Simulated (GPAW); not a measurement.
## Optical response of BN (Qingsongite)

Aim: the dielectric function of BN (Qingsongite), and the optical constants that follow from it.

Program: GPAW 26.7.0. Level of theory: DFT, PBE, plane-wave PAW (GPAW data sets), scalar-relativistic, RPA, optical limit. Results are calculated unless marked as measured.

## (1) The structure

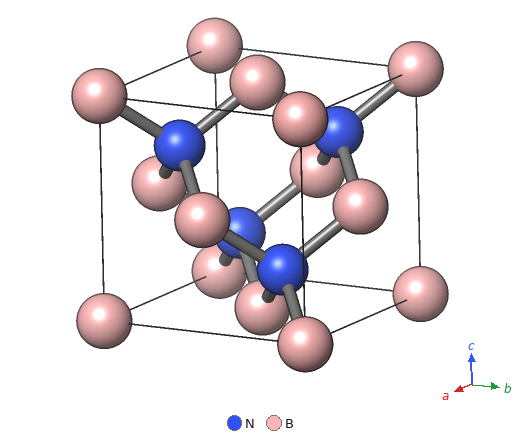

Start, viewed slightly off an axis; nitrogen blue, boron pink. This picture shows the conventional cell, with its axes. Bonds to atoms that aren't drawn are left out. Some periodic images of atoms are drawn too.

As a file:

```xyz
2
Lattice="0.0000 1.8075 1.8075 1.8075 0.0000 1.8075 1.8075 1.8075 0.0000" Properties=species:S:1:pos:R:3 pbc="T T T"
N     2.7113    2.7113    2.7113
B     0.0000    0.0000    0.0000
```

## (2) Dielectric function, RPA

Local fields let the induced charge screen the field inside the cell, which as a rule lowers ε, most along directions where the density is uneven.

The input, df.py:

```python
from gpaw.response.df import DielectricFunction

df = DielectricFunction('full.gpw', frequencies={'type': 'nonlinear', 'domega0': 0.03, 'omega2': 8},
                        ecut=50,
                        eta=0.15,
                        nbands=13,
                        txt='df.txt')
for direction in ['x', 'z']:
    df.get_dielectric_function(xc='RPA', direction=direction, filename=f'df_{direction}.csv')
```

Run with:

```sh
$ OMP_NUM_THREADS=1 python df.py
```

What it wrote:

```text
Using integrator: PointIntegrator
NonLinearFrequencyDescriptor(from 0.000 to 63.696 eV, 495 points)
Nonperiodic BCs:  [False False False]
Using integrator: PointIntegrator
NonLinearFrequencyDescriptor(from 0.000 to 63.696 eV, 495 points)
Nonperiodic BCs:  [False False False]

Calculating chi0 body with:
    Ground state adapter containing:
    Number of spins: 1
    Number of kpoints: 4096
    Number of irreducible kpoints: 145
    Number of completely occupied states: 4
    Number of partially occupied states: 4

    Linear response parametrization:
    q_c: [0.0, 0.0, 0.0]
    Number of frequency points: 495
    Planewave cutoff: 50.0
    Number of bands: 13
    Number of planewaves: 15
    Broadening (eta): 0.15

Integrating chi0 body.

Symmetries of q_c:
    Direct symmetries (Uq -> q): 24
    Indirect symmetries (TUq -> q): 24
In total 48 allowed symmetries.

145 groups of equivalent kpoints. 96.4599609375% reduction.

Integral kind: spectral function

Calculating chi0 optical extensions with:
    Ground state adapter containing:
    Number of spins: 1
    Number of kpoints: 4096
    Number of irreducible kpoints: 145
    Number of completely occupied states: 4
    Number of partially occupied states: 4

    Linear response parametrization:
    Number of frequency points: 495
    Planewave cutoff: 50.0
    Number of bands: 13
    Number of planewaves: 15
    Broadening (eta): 0.15
Integrating chi0 head and wings.

Symmetries of q_c:
    Direct symmetries (Uq -> q): 24
    Indirect symmetries (TUq -> q): 24
In total 48 allowed symmetries.

145 groups of equivalent kpoints. 96.4599609375% reduction.

Integral kind: spectral function wings
```

The job ended after 3.5 s (1 thread of Arm Neoverse V1, shared host; peak memory 0.2 GiB).

Read-outs, printed or worked out from the files:

```
electronic dielectric constant ε∞, mean over x, y and z (by symmetry where fewer were run) : 4.525
main peak of Im epsilon, first axis                                                        : 11.91 eV
```

Some rows of df_x.csv (energy; Re and Im without local fields; Re and Im with them):

```text
0.000000, 4.703867, -0.000000, 4.524954, -0.000000
0.429336, 4.708331, 0.003126, 4.529103, 0.002905
0.878195, 4.722629, 0.006451, 4.542389, 0.005994
1.347938, 4.748422, 0.010061, 4.566352, 0.009347
1.840057, 4.787903, 0.014071, 4.603024, 0.013068
2.356191, 4.844017, 0.018643, 4.655124, 0.017305
2.898142, 4.920806, 0.024011, 4.726379, 0.022274
3.467895, 5.023962, 0.030529, 4.822031, 0.028296
4.067647, 5.161785, 0.038758, 4.949704, 0.035883
4.699832, 5.346898, 0.049647, 5.120964, 0.045898
5.367152, 5.599603, 0.064929, 5.354361, 0.059908
6.072622, 5.955157, 0.088126, 5.681994, 0.081094
6.819608, 6.482090, 0.127679, 6.165974, 0.117039
7.611886, 7.341209, 0.210527, 6.951134, 0.191775
8.453705, 9.105923, 0.521575, 8.548421, 0.468011
9.349861, 11.690020, 3.562178, 10.920238, 3.164553
10.305790, 9.368545, 8.215516, 8.912256, 7.481451
11.327680, 7.413097, 12.225873, 7.254927, 11.058850
12.422601, -2.685676, 13.139342, -1.635146, 12.449041
13.598673, -2.782797, 5.742030, -2.360158, 5.711906
```

The Im ε, E ∥ x or z has structure finer than the step of the table below, so its rows give means over 1 eV, whole bins alone (the curve runs from 0 to 14.0 eV). Peaks (eV: height): 11.9: 14.4.

Values under the direct gap are tails of Lorentzian lines. Im ε, E ∥ x or z against photon energy; means over each step:

| photon energy (eV) | Im ε, E ∥ x or z |
| --- | --- |
| 1 | 0.00688 |
| 2 | 0.0144 |
| 3 | 0.0234 |
| 4 | 0.0352 |
| 5 | 0.0521 |
| 6 | 0.0794 |
| 7 | 0.132 |
| 8 | 0.289 |
| 9 | 2.01 |
| 10 | 6.56 |
| 11 | 9.38 |
| 12 | 13.2 |
| 13 | 8.52 |

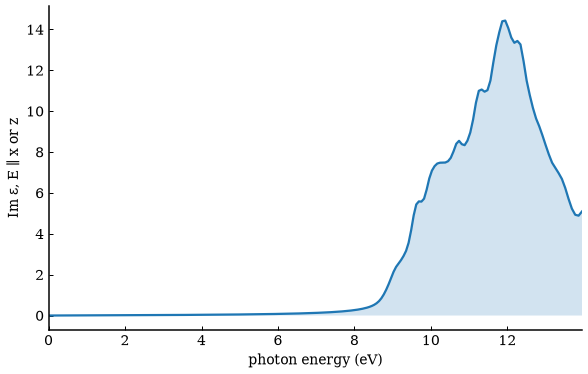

Im ε, E ∥ x or z, plotted against photon energy.

The Re ε, E ∥ x or z by photon energy:

| photon energy (eV) | Re ε, E ∥ x or z |
| --- | --- |
| 0 | 4.53 |
| 1 | 4.55 |
| 2 | 4.62 |
| 3 | 4.74 |
| 4 | 4.93 |
| 5 | 5.22 |
| 6 | 5.64 |
| 7 | 6.31 |
| 8 | 7.53 |
| 9 | 10.3 |
| 10 | 10.2 |
| 11 | 8.64 |
| 12 | 2.47 |
| 13 | -2.63 |

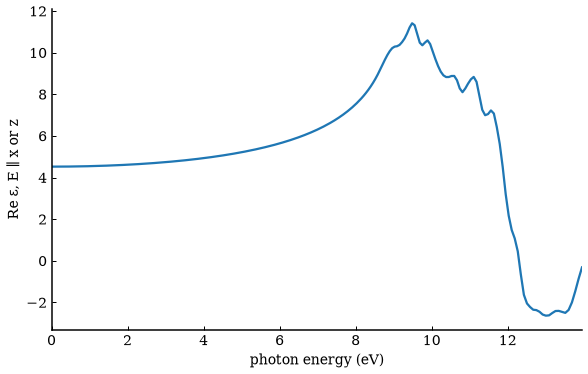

Re ε, E ∥ x or z against photon energy.

The Im ε, E ∥ x or z has structure finer than the step of the table below, so its rows give means over 1 eV, whole bins alone (the curve runs from 0 to 14.0 eV). Peaks (eV: height): without local fields 11.9: 15.8; with local fields 11.9: 14.4.

Values under the direct gap are tails of Lorentzian lines. Table of Im ε, E ∥ x or z by photon energy; means over each step:

| photon energy (eV) | without local fields | with local fields |
| --- | --- | --- |
| 1 | 0.00740 | 0.00688 |
| 2 | 0.0155 | 0.0144 |
| 3 | 0.0252 | 0.0234 |
| 4 | 0.0380 | 0.0352 |
| 5 | 0.0564 | 0.0521 |
| 6 | 0.0863 | 0.0794 |
| 7 | 0.144 | 0.132 |
| 8 | 0.319 | 0.289 |
| 9 | 2.27 | 2.01 |
| 10 | 7.29 | 6.56 |
| 11 | 10.3 | 9.38 |
| 12 | 14.4 | 13.2 |
| 13 | 8.82 | 8.52 |

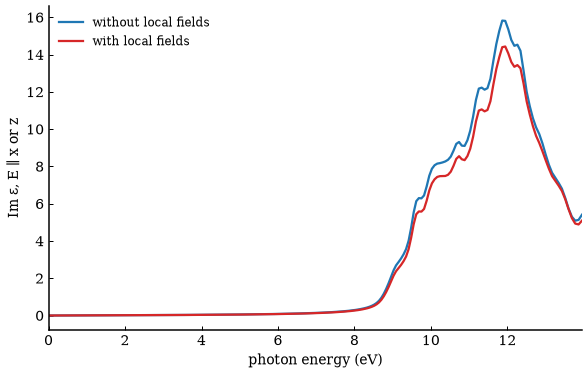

Im ε, E ∥ x or z, plotted against photon energy.

Values under the direct gap are tails of Lorentzian lines. Table of loss function −Im 1/ε at q → 0, E ∥ x or z by energy loss; read off at these points:

| energy loss (eV) | loss function −Im 1/ε at q → 0, E ∥ x or z |
| --- | --- |
| 0 | 0 |
| 1 | 3.3e-4 |
| 2 | 6.7e-4 |
| 3 | 0.00104 |
| 4 | 0.00144 |
| 5 | 0.00190 |
| 6 | 0.00246 |
| 7 | 0.00324 |
| 8 | 0.00468 |
| 9 | 0.0185 |
| 10 | 0.0457 |
| 11 | 0.0579 |
| 12 | 0.0685 |
| 13 | 0.109 |

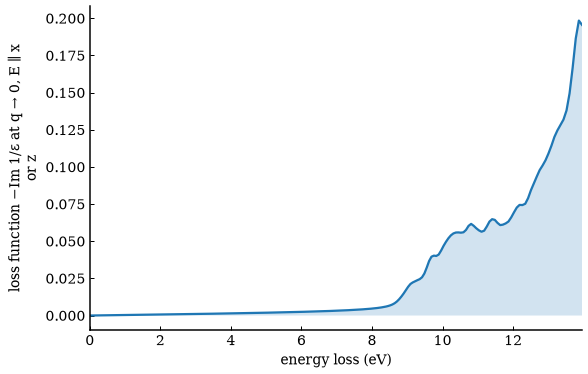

Loss function −Im 1/ε at q → 0, E ∥ x or z, plotted against energy loss.

The reflectivity at normal incidence, E ∥ x or z has structure finer than the step of the table below, so its rows give means over 1 eV, whole bins alone (the curve runs from 0 to 14.0 eV). Peaks (eV: height): 12.4: 48.7.

Reflectivity at normal incidence, E ∥ x or z against photon energy; means over each step:

| photon energy (eV) | reflectivity at normal incidence, E ∥ x or z (%) |
| --- | --- |
| 1 | 13.1 |
| 2 | 13.3 |
| 3 | 13.7 |
| 4 | 14.4 |
| 5 | 15.3 |
| 6 | 16.6 |
| 7 | 18.6 |
| 8 | 21.9 |
| 9 | 27.9 |
| 10 | 32.4 |
| 11 | 35.4 |
| 12 | 44.4 |
| 13 | 46.8 |

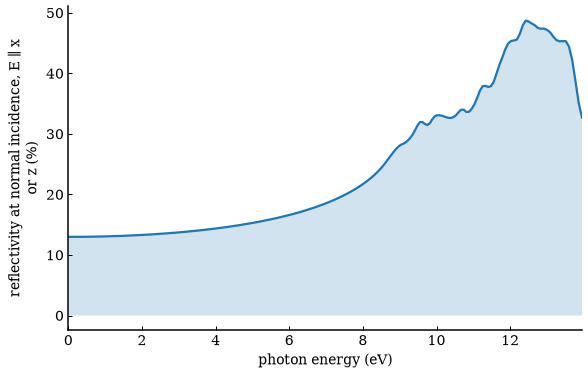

Reflectivity at normal incidence, E ∥ x or z against photon energy.

From ε follow the optical constants at some laser and lamp lines:

| wavelength (nm) | n | k | R (%) | 1/α |
| --- | --- | --- | --- | --- |
| 1550 | 2.13 | 0.001 | 13.0 | 96 µm |
| 800 | 2.14 | 0.003 | 13.2 | 25 µm |
| 633 | 2.15 | 0.003 | 13.3 | 15 µm |
| 450 | 2.17 | 0.005 | 13.6 | 7.4 µm |
| 405 | 2.18 | 0.005 | 13.8 | 5.9 µm |
| 365 | 2.19 | 0.006 | 14.0 | 4.6 µm |
| 308 | 2.22 | 0.008 | 14.4 | 3.1 µm |

Below the direct gap, k and the depth come from the tails of the Lorentzian lines, not from transitions.

## (3) What came out

```
electronic dielectric constant ε∞, mean over x, y and z (by symmetry where fewer were run) (RPA) : 4.53
main peak of Im epsilon, first axis                                                              : 11.9 eV
```

In words: At this level (PBE, RPA) BN has ε∞ = 4.53 and n = 2.13 at 1550 nm, and Im ε peaks at 11.9 eV. Local fields change the static value along x from 4.70 to 4.53 (-4 %). Excitons and phonon-assisted transitions are missing; PBE gaps are as a rule too small, which pulls the onset down and ε∞ up. The sum runs over mesh points, so small or evenly spaced maxima can still be ripples of the mesh.

[Machine, clock and banner lines and Python warnings are left out of the logs.]

[Logs are printed without paths, hosts, clocks, repeated set-up lines and the standing remarks that a program may print on its own settings, such as how far it seeks lower states.]

[Hosts, paths, dates, database ids (printed as entryN), source tags and the programs' standing remarks are cut or masked in the printed files.]
